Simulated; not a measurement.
# V_Al (+1) in a 64-atom cell of AlH3 (Fd-3m)

Aim: the structure, spin and electronic states of V_Al in AlH3 (Fd-3m) with charge +1. The model is a cell of 64 host atoms with 1 Al taken out.

Program: an electronic-structure code. Level of theory: plane-wave PAW DFT, PBEsol; relaxation and single points of a defect supercell at fixed charge in a uniform background. Results are calculated unless marked as measured.

## 1. The starting structure

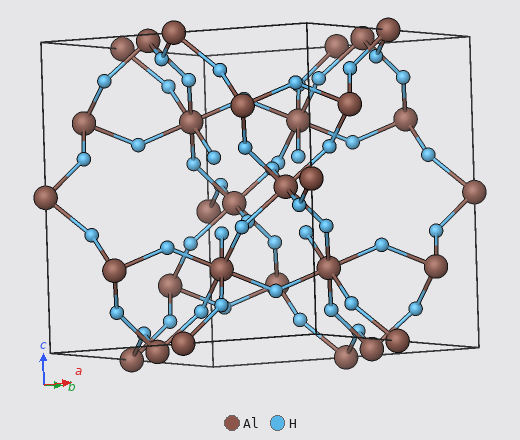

The starting structure, seen slightly off an axis (aluminium brown, hydrogen blue). Some periodic images of atoms are drawn too.

The cell holds 63 atoms: 15 Al and 48 H. Its edges and angles: a = 9.021 Å, b = 9.021 Å, c = 9.021 Å, α = 90.0°, β = 90.0°, γ = 90.0°. It derives from AlH3 (space group Fd-3m). Nearest the centre at fractional (0.625, 0.375, 0.375): H19 at 1.72 Å, H42 at 1.72 Å, H50 at 1.72 Å, H26 at 1.72 Å, H39 at 1.72 Å, H62 at 1.72 Å, Al6 at 3.19 Å, Al8 at 3.19 Å. The cell carries charge +1.

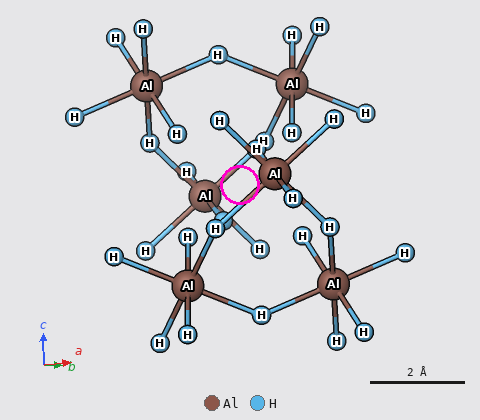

The atoms within 5 Å of the centre. A ring marks the centre wherever it is empty.

The host's dielectric constants go in as inputs: 3.61 for the electrons alone, 7.73 with the ions, from a response run on this crystal (DFPT, PBEsol) at that run's own cell.

The cell's shortest repeat is 9.0 Å.

## 2. Relaxing the atoms, PBEsol

Random displacements of about 0.05 Å break the site symmetry at the start, so that the relaxation can reach a distorted minimum if there is one. Forces are taken at one point at (¼, ¼, ¼). The cell holds 1 electron fewer than the neutral one, with a uniform background that keeps it neutral on the whole.

qp1.relax/input.yaml

```yaml
crystal:
  lattice:
    - [9.02102757, 0.0, 0.0]
    - [0.0, 9.02102757, 0.0]
    - [0.0, 0.0, 9.02102757]
  atoms:
    - { symbol: Al, position: [0.125, 0.375, 0.875] }
    - { symbol: Al, position: [0.125, 0.875, 0.375] }
    - { symbol: Al, position: [0.625, 0.875, 0.875] }
    - { symbol: Al, position: [0.375, 0.125, 0.875] }
    - { symbol: Al, position: [0.375, 0.625, 0.375] }
    - { symbol: Al, position: [0.875, 0.125, 0.375] }
    - { symbol: Al, position: [0.875, 0.625, 0.875] }
    - { symbol: Al, position: [0.375, 0.375, 0.625] }
    - { symbol: Al, position: [0.375, 0.875, 0.125] }
    - { symbol: Al, position: [0.875, 0.375, 0.125] }
    - { symbol: Al, position: [0.875, 0.875, 0.625] }
    - { symbol: Al, position: [0.125, 0.125, 0.625] }
    - { symbol: Al, position: [0.125, 0.625, 0.125] }
    - { symbol: Al, position: [0.625, 0.125, 0.125] }
    - { symbol: Al, position: [0.625, 0.625, 0.625] }
    - { symbol: H, position: [0.0, 0.0, 0.30329928] }
    - { symbol: H, position: [0.0, 0.5, 0.80329928] }
    - { symbol: H, position: [0.5, 0.0, 0.80329928] }
    - { symbol: H, position: [0.5, 0.5, 0.30329928] }
    - { symbol: H, position: [0.0, 0.0, 0.69670072] }
    - { symbol: H, position: [0.0, 0.5, 0.19670072] }
    - { symbol: H, position: [0.5, 0.0, 0.19670072] }
    - { symbol: H, position: [0.5, 0.5, 0.69670072] }
    - { symbol: H, position: [0.0, 0.30329928, 0.0] }
    - { symbol: H, position: [0.0, 0.80329928, 0.5] }
    - { symbol: H, position: [0.5, 0.30329928, 0.5] }
    - { symbol: H, position: [0.5, 0.80329928, 0.0] }
    - { symbol: H, position: [0.0, 0.19670072, 0.5] }
    - { symbol: H, position: [0.0, 0.69670072, 0.0] }
    - { symbol: H, position: [0.5, 0.19670072, 0.0] }
    - { symbol: H, position: [0.5, 0.69670072, 0.5] }
    - { symbol: H, position: [0.30329928, 0.0, 0.0] }
    - { symbol: H, position: [0.30329928, 0.5, 0.5] }
    - { symbol: H, position: [0.80329928, 0.0, 0.5] }
    - { symbol: H, position: [0.80329928, 0.5, 0.0] }
    - { symbol: H, position: [0.19670072, 0.0, 0.5] }
    - { symbol: H, position: [0.19670072, 0.5, 0.0] }
    - { symbol: H, position: [0.69670072, 0.0, 0.0] }
    - { symbol: H, position: [0.69670072, 0.5, 0.5] }
    - { symbol: H, position: [0.25, 0.25, 0.94670072] }
    - { symbol: H, position: [0.25, 0.75, 0.44670072] }
    - { symbol: H, position: [0.75, 0.25, 0.44670072] }
    - { symbol: H, position: [0.75, 0.75, 0.94670072] }
    - { symbol: H, position: [0.25, 0.25, 0.55329928] }
    - { symbol: H, position: [0.25, 0.75, 0.05329928] }
    - { symbol: H, position: [0.75, 0.25, 0.05329928] }
    - { symbol: H, position: [0.75, 0.75, 0.55329928] }
    - { symbol: H, position: [0.25, 0.44670072, 0.75] }
    - { symbol: H, position: [0.25, 0.94670072, 0.25] }
    - { symbol: H, position: [0.75, 0.44670072, 0.25] }
    - { symbol: H, position: [0.75, 0.94670072, 0.75] }
    - { symbol: H, position: [0.25, 0.05329928, 0.75] }
    - { symbol: H, position: [0.25, 0.55329928, 0.25] }
    - { symbol: H, position: [0.75, 0.05329928, 0.25] }
    - { symbol: H, position: [0.75, 0.55329928, 0.75] }
    - { symbol: H, position: [0.44670072, 0.25, 0.75] }
    - { symbol: H, position: [0.44670072, 0.75, 0.25] }
    - { symbol: H, position: [0.94670072, 0.25, 0.25] }
    - { symbol: H, position: [0.94670072, 0.75, 0.75] }
    - { symbol: H, position: [0.05329928, 0.25, 0.75] }
    - { symbol: H, position: [0.05329928, 0.75, 0.25] }
    - { symbol: H, position: [0.55329928, 0.25, 0.25] }
    - { symbol: H, position: [0.55329928, 0.75, 0.75] }
  host:
    repeats: [1, 1, 1]
    atoms:
      - { symbol: Al, position: [0.125, 0.375, 0.875] }
      - { symbol: Al, position: [0.125, 0.875, 0.375] }
      # ... 62 more atoms of the perfect host
total_charge: 1
basis:
  ecutwfc: 420
  xc_grid: 2
hamiltonian:
  xc: pbesol
kpoints:
  mp_grid: { grid: [1, 1, 1], shift: [0.25, 0.25, 0.25] }
scf:
  occupations: { method: fixed }
  max_iter: 60
output:
  forces: true
  charged_corrections:
    epsilon: 3.61
    static_epsilon: 7.73
    defect_position: [0.625, 0.375, 0.375]
relax:
  f_tol: 0.02
  max_steps: 80
  random_displacement: { amplitude: 0.05, seed: 279 }
checkpoint:
  write: "../qp1.relax.run"
  compress: false
  write_wavefunctions: true
  write_every: 100000
```

Launch:

```bash
$ dft run input.yaml --threads 4 --pin off --max-ram 7536MiB --backend cpu --events-out ev --progress --plain --runs-dir out
```

Numbers of over 12 decimals in the logs are rounded to 6 here.

What it wrote:

```text
[... repeated set-up lines and file paths are left out, and long positions are rounded to six places ...]
Engine: dft, aarch64-unknown-linux-gnu
Pseudopotentials: kind: paw
Pseudopotential: Al, paw, valence charge 3, recommended cutoff 420 eV (normal), Al.paw
Pseudopotential: H, paw, valence charge 1, recommended cutoff 420 eV (normal), H.paw
Functional definition: PBEsol
  exchange = pbesol_x
  correlation = pbesol_c
Crystal: 63 atoms, lattice volume = 734.122 Å³
Basis set: ecut = 420 eV, 14363 PW (Γ), exchange–correlation on 128×128×128 points (8 copies of the dense FFT grid, shifted against one another)
Bands: 109, of which v1, the nominal top of the filled ones, is band 46 counted from 1 (45 counted from 0)
Symmetry: 1 space group operations
k-points: 1
Non-local potential: Al, projectors of the file, l = 0: 2, l = 1: 2, l = 2: 1
Non-local potential: H, projectors of the file, l = 0: 2, l = 1: 1
PAW form: soft (Blöchl's): semilocal exchange-correlation on the pseudo side does not see the compensation charge
PAW frozen core: Al, regenerated for the run's functional, and the local potential with it (the file was generated under x = pbe(κ = 0.804, μ = 0.219515), c = pbe(β = 0.066725))
PAW one-centre angular grid: Al, 110 points (default); XC on 64 Gauss nodes
PAW one-centre angular grid: H, 110 points (default); XC on 64 Gauss nodes
Initial density: superposition of atomic densities (neutral atoms scaled as one to the charged cell's electrons: chi_scale 0, normalization atom), corrected by the library's trained network
Initial wavefunctions: pseudopotential atomic-orbital guess
Functional: x = pbesol(κ = 0.804, μ = 0.123457), c = pbesol(β = 0.046)
SCF iter   1: F=—  HF=-8611.187806 eV  |F-HF|=—  |Δ(HF+E_count)|=         —  Δρ=1.42e-2  dr2=4.81e0  ethr=1.77e-3  ⟨swp⟩=4.0  Hψ=369  notcnv=0  defer=61
preconditioner: auto → Resta (q_TF=auto, 1.930 Å⁻¹)  ε∞=2.5  [insulator: Δε(μ)=0.409 eV  Ē_g=10.713 eV  n_scr=80 (ndim 8)  ℏωp=13.1 eV  f_vac=0.154  ε∞_Penn≈2.5  vacuum switching on, ρ_ref=8.3e-3 e/Å³]
SCF iter   2: F=—  HF=-8610.250116 eV  |F-HF|=—  |Δ(HF+E_count)|=   9.38e-1  Δρ=7.83e-3  dr2=1.00e0  ethr=1.77e-3  ⟨swp⟩=3.0  Hψ=148  notcnv=0  defer=61
SCF iter   3: F=—  HF=-8610.141320 eV  |F-HF|=—  |Δ(HF+E_count)|=   1.09e-1  Δρ=3.80e-3  dr2=2.34e-1  ethr=1.09e-3  ⟨swp⟩=2.0  Hψ=118  notcnv=0  defer=58
SCF iter   4: F=—  HF=-8610.158308 eV  |F-HF|=—  |Δ(HF+E_count)|=   1.70e-2  Δρ=5.35e-3  dr2=5.73e-1  ethr=2.55e-4  ⟨swp⟩=2.0  Hψ=61  notcnv=0  defer=61  recentre
SCF iter   5: F=—  HF=-8610.111858 eV  |F-HF|=—  |Δ(HF+E_count)|=   4.65e-2  Δρ=1.09e-3  dr2=2.11e-2  ethr=2.55e-4  ⟨swp⟩=2.0  Hψ=56  notcnv=0  defer=58
SCF iter   6: F=—  HF=-8610.110170 eV  |F-HF|=—  |Δ(HF+E_count)|=   1.69e-3  Δρ=4.53e-4  dr2=2.95e-3  ethr=2.29e-5  ⟨swp⟩=2.0  Hψ=56  notcnv=0  defer=61
SCF iter   7: F=—  HF=-8610.110815 eV  |F-HF|=—  |Δ(HF+E_count)|=   6.44e-4  Δρ=3.36e-4  dr2=2.50e-3  ethr=3.20e-6  ⟨swp⟩=1.0  Hψ=109  notcnv=0  defer=57
SCF iter   8: F=—  HF=-8610.110625 eV  |F-HF|=—  |Δ(HF+E_count)|=   1.89e-4  Δρ=9.57e-5  dr2=1.66e-4  ethr=2.72e-6  ⟨swp⟩=1.0  Hψ=54  notcnv=0  defer=58
SCF iter   9: F=—  HF=-8610.110664 eV  |F-HF|=—  |Δ(HF+E_count)|=   3.88e-5  Δρ=6.23e-5  dr2=7.36e-5  ethr=1.80e-7  ⟨swp⟩=2.0  Hψ=68  notcnv=0  defer=58
SCF iter  10: F=-8610.110667 eV  HF=-8610.110664 eV  |F-HF|=2.78e-6  |Δ(HF+E_count)|=   2.69e-7  Δρ=2.35e-5  dr2=6.41e-6  ethr=1.09e-8  ⟨swp⟩=3.0  Hψ=252  notcnv=0
SCF 1 converged in 10 iterations: F = -8610.110667 eV  dr2 = 6.41e-6
  greatest PAW one-centre occupation: 0.408 electrons in one spin orbital (limit 2), on the Al atom at site 13 (counted from 0), in its partial waves of l = 0
relax step   1: F+E_penalty+E_count = -8610.11066720 eV  Δ(F+E_penalty+E_count) = +0.000e0 eV  max|allowed force component| = 8.007e-1 eV/Å  Δτ_max = 0.0000 Å  (10 SCF iters, dr2 threshold 1.00e-5 eV, accepted)
[... the SCF cycles and remarks between the steps are left out from here to the last step ...]
relax step   2: F+E_penalty+E_count = -8611.03329420 eV  Δ(F+E_penalty+E_count) = -9.226e-1 eV  max|allowed force component| = 5.221e-1 eV/Å  Δτ_max = 0.1965 Å  (8 SCF iters, dr2 threshold 4.01e-5 eV, accepted)
relax step   3: F+E_penalty+E_count = -8611.59741229 eV  Δ(F+E_penalty+E_count) = -5.641e-1 eV  max|allowed force component| = 5.223e-1 eV/Å  Δτ_max = 0.1957 Å  (7 SCF iters, dr2 threshold 1.70e-5 eV, accepted)
relax step   4: F+E_penalty+E_count = -8612.19686079 eV  Δ(F+E_penalty+E_count) = -5.994e-1 eV  max|allowed force component| = 7.901e-1 eV/Å  Δτ_max = 0.1956 Å  (6 SCF iters, dr2 threshold 1.00e-4 eV, accepted)
relax step   5: F+E_penalty+E_count = -8612.91968381 eV  Δ(F+E_penalty+E_count) = -7.228e-1 eV  max|allowed force component| = 1.019e0 eV/Å  Δτ_max = 0.1949 Å  (5 SCF iters, dr2 threshold 1.00e-4 eV, accepted)
relax step   6: F+E_penalty+E_count = -8613.79330595 eV  Δ(F+E_penalty+E_count) = -8.736e-1 eV  max|allowed force component| = 1.099e0 eV/Å  Δτ_max = 0.1948 Å  (5 SCF iters, dr2 threshold 1.00e-4 eV, accepted)
relax step   7: F+E_penalty+E_count = -8614.81144402 eV  Δ(F+E_penalty+E_count) = -1.018e0 eV  max|allowed force component| = 1.087e0 eV/Å  Δτ_max = 0.1966 Å  (5 SCF iters, dr2 threshold 1.00e-4 eV, accepted)
relax step   8: F+E_penalty+E_count = -8615.62377230 eV  Δ(F+E_penalty+E_count) = -8.123e-1 eV  max|allowed force component| = 1.113e0 eV/Å  Δτ_max = 0.1957 Å  (4 SCF iters, dr2 threshold 1.00e-4 eV, accepted)
relax step   9: F+E_penalty+E_count = -8616.32249923 eV  Δ(F+E_penalty+E_count) = -6.987e-1 eV  max|allowed force component| = 8.522e-1 eV/Å  Δτ_max = 0.1950 Å  (5 SCF iters, dr2 threshold 1.00e-4 eV, accepted)
relax step  10: F+E_penalty+E_count = -8616.75977405 eV  Δ(F+E_penalty+E_count) = -4.373e-1 eV  max|allowed force component| = 1.098e0 eV/Å  Δτ_max = 0.1977 Å  (5 SCF iters, dr2 threshold 1.00e-4 eV, accepted)
relax step  11: F+E_penalty+E_count = -8616.97296204 eV  Δ(F+E_penalty+E_count) = -2.132e-1 eV  max|allowed force component| = 8.003e-1 eV/Å  Δτ_max = 0.1944 Å  (5 SCF iters, dr2 threshold 1.00e-4 eV, accepted)
relax step  12: F+E_penalty+E_count = -8617.20565729 eV  Δ(F+E_penalty+E_count) = -2.327e-1 eV  max|allowed force component| = 2.587e-1 eV/Å  Δτ_max = 0.1952 Å  (5 SCF iters, dr2 threshold 1.00e-4 eV, accepted)
relax step  13: F+E_penalty+E_count = -8617.30288303 eV  Δ(F+E_penalty+E_count) = -9.723e-2 eV  max|allowed force component| = 1.224e-1 eV/Å  Δτ_max = 0.1943 Å  (5 SCF iters, dr2 threshold 7.00e-6 eV, accepted)
[...]
relax step  32: F+E_penalty+E_count = -8617.66408295 eV  Δ(F+E_penalty+E_count) = -2.860e-2 eV  max|allowed force component| = 1.632e-1 eV/Å  Δτ_max = 0.0861 Å  (4 SCF iters, dr2 threshold 1.00e-4 eV, accepted)
relax step  33: F+E_penalty+E_count = -8617.66345532 eV  Δ(F+E_penalty+E_count) = +6.276e-4 eV  max|allowed force component| = 7.106e-1 eV/Å  Δτ_max = 0.2000 Å  (5 SCF iters, dr2 threshold 3.98e-6 eV, rejected (line search))
relax step  34: F+E_penalty+E_count = -8617.68188247 eV  Δ(F+E_penalty+E_count) = -1.780e-2 eV  max|allowed force component| = 1.151e-1 eV/Å  Δτ_max = 0.1000 Å  (6 SCF iters, accepted)
relax step  35: F+E_penalty+E_count = -8617.69175585 eV  Δ(F+E_penalty+E_count) = -9.873e-3 eV  max|allowed force component| = 2.473e-1 eV/Å  Δτ_max = 0.0978 Å  (5 SCF iters, dr2 threshold 1.98e-6 eV, accepted)
relax step  36: F+E_penalty+E_count = -8617.68751170 eV  Δ(F+E_penalty+E_count) = +4.244e-3 eV  max|allowed force component| = 7.555e-1 eV/Å  Δτ_max = 0.1465 Å  (4 SCF iters, dr2 threshold 3.04e-5 eV, rejected (line search))
relax step  37: F+E_penalty+E_count = -8617.70042031 eV  Δ(F+E_penalty+E_count) = -8.664e-3 eV  max|allowed force component| = 1.435e-1 eV/Å  Δτ_max = 0.0732 Å  (6 SCF iters, accepted)
relax step  38: F+E_penalty+E_count = -8617.70586941 eV  Δ(F+E_penalty+E_count) = -5.449e-3 eV  max|allowed force component| = 6.576e-2 eV/Å  Δτ_max = 0.0750 Å  (4 SCF iters, dr2 threshold 6.93e-6 eV, accepted)
relax step  39: F+E_penalty+E_count = -8617.68626314 eV  Δ(F+E_penalty+E_count) = +1.961e-2 eV  max|allowed force component| = 3.001e-1 eV/Å  Δτ_max = 0.1125 Å  (5 SCF iters, dr2 threshold 9.09e-7 eV, rejected (line search))
relax step  40: F+E_penalty+E_count = -8617.70857844 eV  Δ(F+E_penalty+E_count) = -2.709e-3 eV  max|allowed force component| = 4.462e-2 eV/Å  Δτ_max = 0.0563 Å  (6 SCF iters, accepted)
relax step  41: F+E_penalty+E_count = -8617.70796501 eV  Δ(F+E_penalty+E_count) = +6.134e-4 eV  max|allowed force component| = 8.967e-2 eV/Å  Δτ_max = 0.0563 Å  (5 SCF iters, dr2 threshold 4.18e-7 eV, rejected (line search))
relax step  42: F+E_penalty+E_count = -8617.70994229 eV  Δ(F+E_penalty+E_count) = -1.364e-3 eV  max|allowed force component| = 2.767e-2 eV/Å  Δτ_max = 0.0272 Å  (5 SCF iters, accepted)
relax step  43: F+E_penalty+E_count = -8617.71035082 eV  Δ(F+E_penalty+E_count) = -4.085e-4 eV  max|allowed force component| = 1.397e-2 eV/Å  Δτ_max = 0.0281 Å  (5 SCF iters, accepted)
relax step  44: F+E_penalty+E_count = -8617.71059450 eV  Δ(F+E_penalty+E_count) = -2.437e-4 eV  max|allowed force component| = 3.676e-2 eV/Å  Δτ_max = 0.0316 Å  (5 SCF iters, accepted)
relax step  45: F+E_penalty+E_count = -8617.71065318 eV  Δ(F+E_penalty+E_count) = -5.868e-5 eV  max|allowed force component| = 2.370e-2 eV/Å  Δτ_max = 0.0103 Å  (5 SCF iters, accepted)
SCF iter   1: F=—  HF=-8617.710515 eV  |F-HF|=—  |Δ(HF+E_count)|=         —  Δρ=1.51e-4  dr2=1.05e-4  ethr=1.13e-6  ⟨swp⟩=4.0  Hψ=198  notcnv=0  defer=60
SCF iter   2: F=—  HF=-8617.710491 eV  |F-HF|=—  |Δ(HF+E_count)|=   2.33e-5  Δρ=6.21e-5  dr2=1.69e-5  ethr=1.14e-7  ⟨swp⟩=2.0  Hψ=119  notcnv=0  defer=56
SCF iter   3: F=—  HF=-8617.710690 eV  |F-HF|=—  |Δ(HF+E_count)|=   1.99e-4  Δρ=7.26e-6  dr2=3.19e-7  ethr=1.83e-8  ⟨swp⟩=2.0  Hψ=67  notcnv=0  defer=56
SCF iter   4: F=-8617.710691 eV  HF=-8617.710691 eV  |F-HF|=5.16e-9  |Δ(HF+E_count)|=   1.44e-7  Δρ=9.81e-7  dr2=1.81e-8  ethr=1.09e-10  ⟨swp⟩=4.0  Hψ=251  notcnv=0
SCF 46 converged in 4 iterations: F = -8617.710691 eV  dr2 = 1.81e-8
relax step  46: F+E_penalty+E_count = -8617.71069059 eV  Δ(F+E_penalty+E_count) = -3.741e-5 eV  max|allowed force component| = 4.508e-3 eV/Å  Δτ_max = 0.0048 Å  (4 SCF iters, accepted)
NSCF: frozen V_eff on 1 k-points
the band table was solved once a step of the walk had ended and its energy, with any forces and stress, was formed, with the checks that follow a solve (867 applications of the Hamiltonian). They found nothing against the state; [...]
SCF converged after 4 iterations
Free energy (F): -8617.710691 eV
Harris-Foulkes:  -8617.710691 eV  (|F-HF|=5.16e-9)
Internal energy: -8617.710691 eV  (E = F + TS)
E sigma→0 (E₀):  -8617.710691 eV
Fermi energy:    -0.740220 eV
--- Per-component energies (eV) ---
  E_band       = -396.518393
  E_kinetic    = 1002.084855
  E_local      = -1591.550792  (includes V_loc(G=0)·N_el)
  E_nonlocal   = 215.275931
  E_hartree    = 518.085580
  E_xc         = -1003.980908
  E_vxc        = -975.313506  (∫ρ·V_xc dr)
  E_paw        = -6843.378526  (= ΣΔE_a)
  E_vpaw       = -83.126698  (= ΣTr[D̂ρ^β])
  E_aug_tail   = -0.059461  (compensation charges beyond the density's cutoff)
  E_ewald      = -914.474456
  E_core_change = 0.287085  (= ΣΔE_core)
  E_smearing   = -0.000000  (= −TS)
  E_closure    = -0.000000  (closes the sum)
  E_deformation_potential = 7.114428  (in the stress; not in F)
  Σ components = -8617.710691   (vs F -8617.710691, Δ=0.00e0)
--- Forces (eV/Å), atoms counted from 1 ---
  atom   1  Al    -0.00029496    -0.00000557    -0.00032598
  atom   2  Al    -0.00029616     0.00150314    -0.00049387
  [... 3 atoms left out ...]
  atom   6  Al    -0.00189926     0.00087531    -0.00013125
  [... 1 atom left out ...]
  atom   8  Al     0.00090540    -0.00029877     0.00033082
  [... 5 atoms left out ...]
  atom  14  Al    -0.00052518     0.00060732     0.00309464
  atom  15  Al    -0.00085086    -0.00193951    -0.00278750
  [... 3 atoms left out ...]
  atom  19  H      0.00343953    -0.00027137     0.00236157
  [... 6 atoms left out ...]
  atom  26  H     -0.00099649     0.00018213    -0.00309548
  [... 12 atoms left out ...]
  atom  39  H      0.00032539    -0.00041628     0.00450879
  [... 2 atoms left out ...]
  atom  42  H      0.00122025     0.00267836    -0.00052213
  [... 7 atoms left out ...]
  atom  50  H     -0.00250236    -0.00329345     0.00063832
  [... 11 atoms left out ...]
  atom  62  H      0.00186803     0.00077005    -0.00189278
  [... 1 atom left out ...]
  max |Σ_I F_I| component: 6.64e-5 eV/Å
--- Charged-cell corrections in eV (Makov–Payne, q = +1.000 e, ε = 7.730) ---
  F (periodic)     = -8617.710691  (uncorrected; the corrections below are reported, never added to it)
  E_corr1          = +0.292948  (monopole, q²α_M/2εL)
  F Makov-Payne    = -8617.417742  (F + E_corr1; no measured alignment; for a localised charge, not one spread in a band: unchecked)
  no potential alignment in this run, which stands beside a crystal: run the host's input off dft write-host-input, and read the two finished runs by dft place-levels (neither reads a slab, a wire or a sheet, whose cell leaves a vacuum)
--- Band table (eV) ---
  k-point 0: bands = ["-9.0948", "-8.6723", "-8.6138", "-8.3444", [... 101 left out ...] "9.3177", "9.4157", "9.5207", "9.6095"]
--- Relaxed structure (46 steps of the walk, 42 accepted, 0 SCFs on fresh bases) ---
  F+E_penalty+E_count = -8617.71069059 eV   max|allowed force component| = 4.508e-3 eV/Å
  atoms:
    - { symbol: Al, position: [0.127046, 0.370574, 0.873919] }
    - { symbol: Al, position: [0.126014, 0.866408, 0.372902] }
    [... 3 atoms left out ...]
    - { symbol: Al, position: [0.891797, 0.110046, 0.359719] }
    [... 1 atom left out ...]
    - { symbol: Al, position: [0.372558, 0.370532, 0.640177] }
    [... 5 atoms left out ...]
    - { symbol: Al, position: [0.623473, 0.131397, 0.137889] }
    - { symbol: Al, position: [0.602885, 0.641880, 0.616803] }
    [... 3 atoms left out ...]
    - { symbol: H, position: [0.576624, 0.558360, 0.438367] }
    [... 6 atoms left out ...]
    - { symbol: H, position: [0.549123, 0.252385, 0.547617] }
    [... 12 atoms left out ...]
    - { symbol: H, position: [0.535937, 0.276311, 0.465271] }
    [... 2 atoms left out ...]
    - { symbol: H, position: [0.689349, 0.425747, 0.238388] }
    [... 7 atoms left out ...]
    - { symbol: H, position: [0.731376, 0.501504, 0.225912] }
    [... 11 atoms left out ...]
    - { symbol: H, position: [0.587465, 0.255931, 0.266938] }
    [... 1 atom left out ...]
```

Elapsed: 94 s, on 4 threads of Arm Neoverse V1, shared host; peak memory 0.73 GiB.

(Part 1 of 2 ends here.)

[Logs are printed without paths, hosts, clocks, repeated set-up lines and the standing remarks that a program may print on its own settings, such as how far it seeks lower states.]

[Hosts, paths, dates, database ids (printed as entryN), source tags and the programs' standing remarks are cut or masked in the printed files.]

[A defect's name tells the site on which it was built; relaxed atoms can leave that site.]

[For some hosts the program warned that the k-mesh of the response run may be too coarse for force constants and the static dielectric constant; such warnings are not shown here.]
